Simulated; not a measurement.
# SiP₂: crystal structure

SiP₂, orthorhombic, space group Pbam (No. 55), with a = 10.202 Å, b = 15.034 Å and c = 3.444 Å. Cell and atoms were relaxed with r²SCAN.

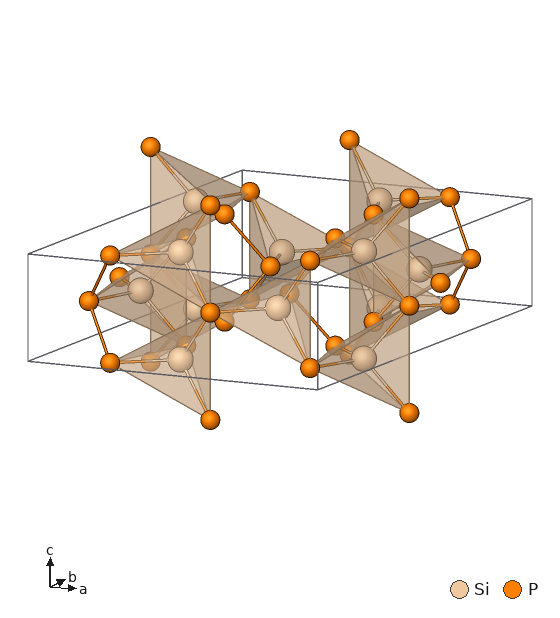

The Si atoms sit inside the shaded polyhedra. The frame is the conventional cell. Atoms beyond the cell are drawn where they complete the neighbours of those inside.

Around each Si lie four P, at the corners of a distorted tetrahedron, 2.24–2.33 Å away. The SiP₄ tetrahedra share corners with one another. The bonds drawn link the atoms into layers; none run from one layer to the next.

With 8 formula units in a cell of 528.1 Å³ the density is 2.26 g/cm³. The run says nothing on whether this crystal structure is the stable one.

The run (cell relaxation, r2SCAN, SiP2, 24 atoms, k-mesh 3×2×8, cutoff 500 eV) took 22 min on 1 thread of Arm Neoverse N1, shared host.
